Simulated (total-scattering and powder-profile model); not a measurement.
# Thermal motion in the pair distribution function of Pb₃SO₆

Pb₃SO₆ (space group Cmcm, No. 63), with a = 9.678 Å, b = 11.957 Å and c = 6.094 Å. G(r) was computed for X-rays from the same positions with three strengths of thermal motion, and cut at Q = 30 Å⁻¹.

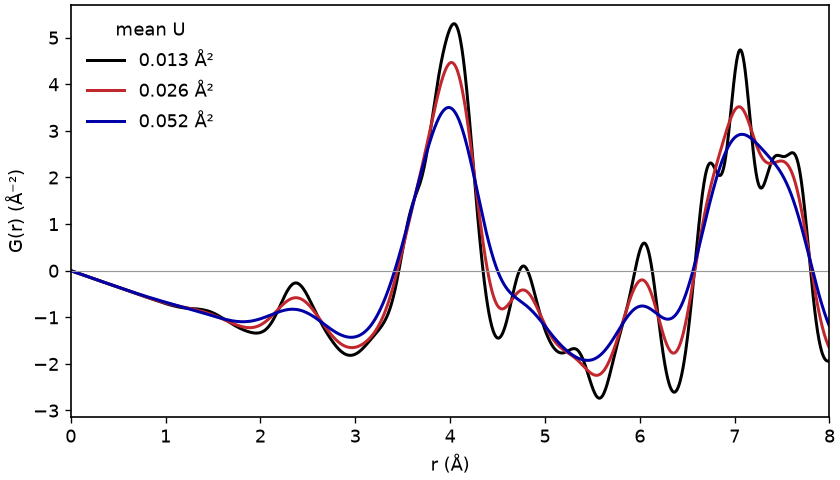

The highest peak shown, at 4.04 Å, sinks from 5.3 to 3.5 Å⁻² as the mean square displacement of the atoms (along one direction) goes from 0.013 to 0.052 Å². A pair's distance spreads by the displacements of both atoms, so its peak has the variance Uᵢ + Uⱼ; the number of pairs, and with it the area, stays. In this model the atoms move independently. Real neighbours move partly together, which keeps the first peaks sharper.
